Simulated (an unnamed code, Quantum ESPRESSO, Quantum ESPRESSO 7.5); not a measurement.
# Al(100) under a row of overlayers

Wanted: work-function changes of Al(100) along a row of adsorbates.

Program: Quantum ESPRESSO 7.5. Level of theory: plane-wave DFT, PBEsol, GBRV ultrasoft pseudopotentials (geometry by the unnamed code with PAW datasets; geometry under PBE). Results are calculated unless marked as measured.

**What experiment says.**

“Properties of real metallic surfaces: Effects of density functional semilocality and van der Waals nonlocality” (2017, arxiv:1702.08515) quotes from earlier work for Al (clean (100) face): work function (clean (100) face) 4.32 eV.

## Step 1: The structure

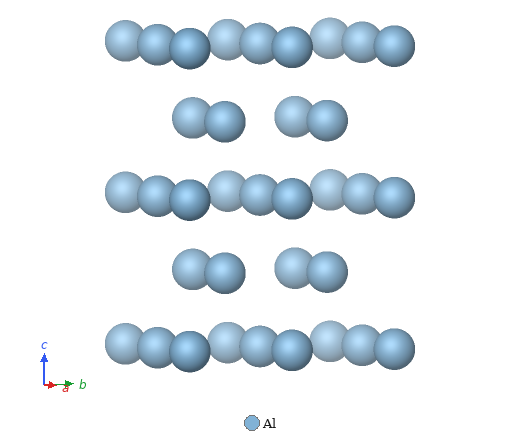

The cell as given, from the side, with the c axis up (aluminium light blue). 2×2×1 cells are drawn. Some periodic images of atoms are drawn too.

The cell holds 5 atoms: 5 Al. Its edges and angles: a = 2.864 Å, b = 2.864 Å, c = 24.100 Å, α = 90.0°, β = 90.0°, γ = 90.0°. It derives from Al. Vacuum lies along c.

This is the clean slab. Each overlayer is one atom a surface cell, set on the hollow site and held there by symmetry.

## Step 2: Relaxation with the unnamed code, clean face

The geometry comes first, from a plane-wave PAW code, so that the later runs on this slab share one structure.

File input.yaml:

```yaml
crystal:
  lattice:
    - [2.8637824638, 0.0, 0.0]
    - [0.0, 2.8637824638, 0.0]
    - [0.0, 0.0, 24.1]
  atoms:
    - { symbol: Al, position: [0.0, 0.0, 0.3319502075] }
    - { symbol: Al, position: [0.5, 0.5, 0.4159751037] }
    - { symbol: Al, position: [0.0, 0.0, 0.5] }
    - { symbol: Al, position: [0.5, 0.5, 0.5840248963] }
    - { symbol: Al, position: [0.0, 0.0, 0.6680497925] }
kpoints:
  mp_grid: { grid: [8, 8, 1] }
hamiltonian:
  xc: pbe
scf:
  occupations: { method: fermi_dirac, width: 0.1 }
  convergence: { dr2_threshold: 1.0e-08 }
efield:
  axis: 3
  dipole_correction: true
  ramp_position: 0.97
  ramp_width: 0.04
relax:
  f_tol: 0.01
  constraints: [{ sites: [0, 1, 2] }]
output:
  write_potential: true
  write_density: true
  volumetric_format: npy
```

On the command line:

```
> dft run input.yaml --threads 2 --pin off --max-ram 4096MiB --backend cpu --events-out ev --progress --plain --runs-dir out
```

Numbers of over 12 decimals in the logs are rounded to 6 here.

The program printed:

```text
Engine: dft, x86_64-unknown-linux-gnu
Pseudopotentials: kind: paw
Pseudopotential: Al, paw, valence charge 3, recommended cutoff 420 eV (normal), Al.paw
Functional definition: PBE
  parameter kappa = 0.804
  parameter beta = 0.066725
  exchange = pbe_x(kappa = kappa, mu = beta*pi^2/3)
  correlation = pbe_c(beta = beta)
Crystal: 5 atoms, lattice volume = 197.650 Å³
Basis set: ecut = 420 eV, 3877 PW (Γ), exchange–correlation on 40×40×324 points (8 copies of the dense FFT grid, shifted against one another)
Bands: 13, of which v1, the nominal top of the filled ones, is band 8 counted from 1 (7 counted from 0)
Symmetry: 8 space group operations
k-points: 15 of 64
Non-local potential: Al, projectors of the file, l = 0: 2, l = 1: 2, l = 2: 1
PAW form: soft (Blöchl's): semilocal exchange-correlation on the pseudo side does not see the compensation charge
PAW one-centre angular grid: Al, 110 points (default); XC on 64 Gauss nodes
Initial density: superposition of atomic densities (neutral atoms: chi_scale 0, normalization atom), corrected by the library's trained network
Initial wavefunctions: pseudopotential atomic-orbital guess
Functional: x = pbe(κ = 0.804, μ = 0.219515), c = pbe(β = 0.066725)
SCF iter   1: F=—  HF=-2686.569276 eV  |F-HF|=—  |Δ(HF+E_count)|=         —  Δρ=1.12e-3  dr2=8.45e-3  ethr=1.77e-3  p=-0.000 e·Å  D=-2.22e-4 V/Å  ΔV_dip=0.01 eV  dr2_dipole=1.23e-5  V_vac-E_F(+/−)=4.10/4.09 eV  ⟨swp⟩=8.2  Hψ=1543  notcnv=0
efield: sawtooth ramp at fractional position 0.9700 (set: `efield.ramp_position`, or a place that a band, a saddle search or an elastic batch's reference lends), width 0.0400; the density the first Hamiltonian is built on has a dipole p = -0.000 e·Å; the dipole correction subtracts the counter field D = -2.22e-4 V/Å, which shifts the + side's vacuum level by +0.01 eV against the − side's; the planar-averaged density in the ramp window peaks in size at 3.6e-5 e/Å³
preconditioner: auto → LDOS  [metal: Δε(μ)=0.025 eV  Ē_g=6.571 eV  σ=0.100 eV  W_gap=0.06  n_scr=12 (ndim 8)  ℏωp=10.2 eV  f_vac=0.464  D(μ)=2.73/eV (n_scr^D=12)  β→1.0]
SCF iter   2: F=—  HF=-2686.568472 eV  |F-HF|=—  |Δ(HF+E_count)|=   8.04e-4  Δρ=5.39e-4  dr2=1.29e-3  ethr=5.64e-5  p=-0.000 e·Å  D=-4.99e-6 V/Å  ΔV_dip=0.00 eV  dr2_dipole=5.42e-7  V_vac-E_F(+/−)=4.22/4.22 eV  ⟨swp⟩=2.5  Hψ=466  notcnv=0  defer=1
SCF iter   3: F=—  HF=-2686.568485 eV  |F-HF|=—  |Δ(HF+E_count)|=   1.31e-5  Δρ=1.23e-4  dr2=1.67e-4  ethr=8.61e-6  p=-0.000 e·Å  D=-1.61e-5 V/Å  ΔV_dip=0.00 eV  dr2_dipole=3.59e-7  V_vac-E_F(+/−)=4.23/4.23 eV  ⟨swp⟩=2.3  Hψ=302  notcnv=0  defer=1
SCF iter   4: F=—  HF=-2686.568490 eV  |F-HF|=—  |Δ(HF+E_count)|=   5.00e-6  Δρ=3.10e-5  dr2=9.91e-6  ethr=1.11e-6  p=-0.000 e·Å  D=-3.75e-6 V/Å  ΔV_dip=0.00 eV  dr2_dipole=1.52e-8  V_vac-E_F(+/−)=4.22/4.22 eV  ⟨swp⟩=2.1  Hψ=269  notcnv=0  defer=1
SCF iter   5: F=—  HF=-2686.568745 eV  |F-HF|=—  |Δ(HF+E_count)|=   2.55e-4  Δρ=5.14e-6  dr2=7.77e-8  ethr=6.61e-8  p=0.000 e·Å  D=5.13e-7 V/Å  ΔV_dip=-0.00 eV  dr2_dipole=6.33e-12  V_vac-E_F(+/−)=4.22/4.22 eV  ⟨swp⟩=2.7  Hψ=329  notcnv=0  defer=1
SCF iter   6: F=—  HF=-2686.568745 eV  |F-HF|=—  |Δ(HF+E_count)|=   1.02e-7  Δρ=1.12e-6  dr2=1.01e-8  ethr=6.67e-11  p=0.000 e·Å  D=2.84e-7 V/Å  ΔV_dip=-0.00 eV  dr2_dipole=1.98e-12  V_vac-E_F(+/−)=4.22/4.22 eV  ⟨swp⟩=10.0  Hψ=1335  notcnv=0
SCF iter   7: F=-2686.568745 eV  HF=-2686.568745 eV  |F-HF|=7.20e-10  |Δ(HF+E_count)|=   7.13e-9  Δρ=2.39e-7  dr2=4.25e-10  ethr=6.67e-11  p=0.000 e·Å  D=1.94e-7 V/Å  ΔV_dip=-0.00 eV  dr2_dipole=2.30e-13  V_vac-E_F(+/−)=4.22/4.22 eV  ⟨swp⟩=8.5  Hψ=1108  notcnv=0
SCF 1 converged in 7 iterations: F = -2686.568745 eV  dr2 = 4.25e-10
  greatest PAW one-centre occupation: 0.475 electrons in one spin orbital (limit 2), on the Al atom at site 0 (counted from 0), in its partial waves of l = 0
relax step   1: F+E_penalty+E_count = -2686.56874533 eV  Δ(F+E_penalty+E_count) = +0.000e0 eV  max|allowed force component| = 1.837e-2 eV/Å  Δτ_max = 0.0000 Å  (7 SCF iters, accepted)
Initial density: handed on by an earlier stage of this run
Initial wavefunctions: those handed on with the density
iter 1 solved again at ethr=8.34e-7 eV; its pass at ethr=3.10e-3 eV (dr2=1.25e-4 eV) is discarded
SCF iter   1: F=—  HF=-2686.568545 eV  |F-HF|=—  |Δ(HF+E_count)|=         —  Δρ=9.02e-5  dr2=1.27e-4  ethr=8.34e-7  p=0.000 e·Å  D=1.93e-7 V/Å  ΔV_dip=-0.00 eV  dr2_dipole=1.16e-5  V_vac-E_F(+/−)=4.22/4.22 eV  ⟨swp⟩=1.7  Hψ=785  notcnv=0  defer=1
efield: sawtooth ramp at fractional position 0.9700 (set: `efield.ramp_position`, or a place that a band, a saddle search or an elastic batch's reference lends), width 0.0400; the density the first Hamiltonian is built on has a dipole p = 0.000 e·Å; the dipole correction subtracts the counter field D = 1.93e-7 V/Å, which shifts the + side's vacuum level by -0.00 eV against the − side's; the planar-averaged density in the ramp window peaks in size at 1.1e-7 e/Å³
preconditioner: auto → LDOS  [metal: Δε(μ)=0.023 eV  Ē_g=6.560 eV  σ=0.100 eV  W_gap=0.06  n_scr=12 (ndim 8)  ℏωp=10.2 eV  f_vac=0.462  D(μ)=2.73/eV (n_scr^D=12)  β→1.0]
SCF iter   2: F=—  HF=-2686.568526 eV  |F-HF|=—  |Δ(HF+E_count)|=   1.88e-5  Δρ=5.14e-5  dr2=2.54e-5  ethr=8.34e-7  p=-0.000 e·Å  D=-1.04e-5 V/Å  ΔV_dip=0.00 eV  dr2_dipole=6.89e-6  V_vac-E_F(+/−)=4.22/4.22 eV  ⟨swp⟩=2.3  Hψ=282  notcnv=0  defer=1
SCF iter   3: F=—  HF=-2686.568777 eV  |F-HF|=—  |Δ(HF+E_count)|=   2.51e-4  Δρ=1.20e-5  dr2=2.14e-6  ethr=1.70e-7  p=0.000 e·Å  D=3.55e-5 V/Å  ΔV_dip=-0.00 eV  dr2_dipole=4.11e-7  V_vac-E_F(+/−)=4.22/4.22 eV  ⟨swp⟩=2.3  Hψ=303  notcnv=0  defer=1
SCF iter   4: F=—  HF=-2686.568778 eV  |F-HF|=—  |Δ(HF+E_count)|=   1.04e-6  Δρ=2.46e-6  dr2=1.22e-7  ethr=1.43e-8  p=0.000 e·Å  D=3.59e-5 V/Å  ΔV_dip=-0.00 eV  dr2_dipole=3.69e-8  V_vac-E_F(+/−)=4.22/4.22 eV  ⟨swp⟩=2.1  Hψ=293  notcnv=0  defer=1
SCF iter   5: F=-2686.568778 eV  HF=-2686.568778 eV  |F-HF|=5.63e-10  |Δ(HF+E_count)|=   1.21e-8  Δρ=4.83e-7  dr2=2.26e-9  ethr=6.67e-11  p=0.000 e·Å  D=3.55e-5 V/Å  ΔV_dip=-0.00 eV  dr2_dipole=7.42e-10  V_vac-E_F(+/−)=4.22/4.22 eV  ⟨swp⟩=7.9  Hψ=1328  notcnv=0
SCF 2 converged in 5 iterations: F = -2686.568778 eV  dr2 = 2.26e-9
  greatest PAW one-centre occupation: 0.475 electrons in one spin orbital (limit 2), on the Al atom at site 4 (counted from 0), in its partial waves of l = 0
relax step   2: F+E_penalty+E_count = -2686.56877773 eV  Δ(F+E_penalty+E_count) = -3.240e-5 eV  max|allowed force component| = 3.815e-3 eV/Å  Δτ_max = 0.0051 Å  (5 SCF iters, accepted)
NSCF: frozen V_eff on 15 k-points
the search or the solves at the SCF's close seem to have found levels that the self-consistency loop had missed (the run counts 1). By its estimate they hold under 1e-12 electrons; where the run keeps them, the occupations were computed again with them
SCF converged after 5 iterations
Free energy (F): -2686.568778 eV
Harris-Foulkes:  -2686.568778 eV  (|F-HF|=5.63e-10)
Internal energy: -2686.483020 eV  (E = F + TS)
E sigma→0 (E₀):  -2686.525899 eV
Entropy (-TS):   -0.085758 eV (-17.152 meV/atom)
Fermi energy:    0.933986 eV
Dipole field:    D = 0.000072 V/Å  (p = 0.000079 e·Å, saw-weighted, corrected)
Work function:   Φ+ = 4.2210 eV   Φ− = 4.2228 eV
Levels:          The Fermi level and band energies are counted from a zero that moves with the ramp; work functions are not
--- Per-component energies (eV) ---
  E_band       = -48.574239
  E_kinetic    = 108.526350
  E_local      = -3301.253321  (includes V_loc(G=0)·N_el)
  E_nonlocal   = 52.267236
  E_hartree    = 1625.358909
  E_xc         = -195.624311
  E_vxc        = -140.682723  (∫ρ·V_xc dr)
  E_paw        = -2336.474996  (= ΣΔE_a)
  E_vpaw       = -18.149493  (= ΣTr[D̂ρ^β])
  E_aug_tail   = -0.000011  (compensation charges beyond the density's cutoff)
  E_efield     = 0.000000  (sawtooth field / dipole correction)
  E_vefield    = -0.000260  (∫n·V_field dr)
  E_ewald      = 1360.717124
  E_smearing   = -0.085758  (= −TS)
  E_closure    = 0.000000  (closes the sum)
  Σ components = -2686.568778   (vs F -2686.568778, Δ=0.00e0)
--- Forces (eV/Å), atoms counted from 1 ---
  atom   1  Al    -0.00000000     0.00000000    -0.01077066
  atom   2  Al    -0.00000000     0.00000000     0.01839958
  atom   3  Al    -0.00000000     0.00000000    -0.01170962
  atom   4  Al     0.00000000     0.00000000     0.00381514
  atom   5  Al     0.00000000     0.00000000     0.00025344
  max |Σ_I F_I| component: 1.21e-5 eV/Å
--- Band table (eV; the first three rows and the last of 15) ---
  k-point 0: bands = [... 4 lower, -3.0585, -1.1945, 1.8944, 3.9484, 4.8188, 5.8274, 5.9171, 6.4164, ... 1 higher]
  k-point 1: bands = [... 4 lower, -2.7857, -0.9340, 2.1359, 3.2639, 3.9941, 4.3010, 5.1026, 5.4665, ... 1 higher]
  k-point 2: bands = [... 4 lower, -1.9751, -0.1614, -0.0959, 0.7751, 2.1760, 3.0155, 4.0639, 5.0748, ... 1 higher]
  k-point 14: bands = [... 4 lower, -0.4481, -0.3559, 0.2961, 0.5106, 0.5106, 0.7556, 1.8438, 2.1686, ... 1 higher]
--- Relaxed structure (2 steps of the walk, 2 accepted, 0 SCFs on fresh bases) ---
  F+E_penalty+E_count = -2686.56877773 eV   max|allowed force component| = 3.815e-3 eV/Å
  atoms:
    - { symbol: Al, position: [0.0, 0.0, 0.331950] }
    - { symbol: Al, position: [0.500000, 0.500000, 0.415975] }
    - { symbol: Al, position: [0.0, 0.0, 0.500000] }
    - { symbol: Al, position: [0.500000, 0.500000, 0.583815] }
    - { symbol: Al, position: [0, 0.0, 0.668004] }
```

The job ended after 2.5 s (2 threads of Intel Xeon 6975P-C (Granite Rapids), shared host; peak memory 0.42 GiB).

Step by step:

```
step  energy less that of the first step (eV)  largest force component (eV/Å)
   1                                   0.0000                          0.0184
   2                                   0.0000                          0.0038
```

The relaxed structure:

```xyz
5
Lattice="2.8638 0.0000 0.0000 0.0000 2.8638 0.0000 0.0000 0.0000 24.1000" Properties=species:S:1:pos:R:3
Al    0.0000    0.0000    8.0000
Al    1.4319    1.4319   10.0250
Al    0.0000    0.0000   12.0500
Al    1.4319    1.4319   14.0699
Al    0.0000    0.0000   16.0989
```

 Held were the atoms numbered 1, 2 and 3; the forces quoted are those on the free ones.

Numbers from this step:

```
free energy                     : -2686.5688 eV
energy at zero smearing         : -2686.5259 eV
smearing term TS                : 0.08576 eV
Fermi energy                    : 0.9340 eV
symmetry operations             : 8
work function of the upper face : 4.221 eV
work function of the lower face : 4.223 eV
dipole along the normal         : 7.91e-5 e·Å
```

(Part 1 of 7 ends here.)

[Logs are printed without paths, hosts, clocks, repeated set-up lines and the standing remarks that a program may print on its own settings, such as how far it seeks lower states.]

[Hosts, paths, dates, database ids (printed as entryN), source tags and the programs' standing remarks are cut or masked in the printed files.]

[Maps of the electrostatic potential energy from the unnamed code leave out the sawtooth potential of an applied field or a dipole correction, so their vacuum need not be flat; planar profiles and work functions include it.]
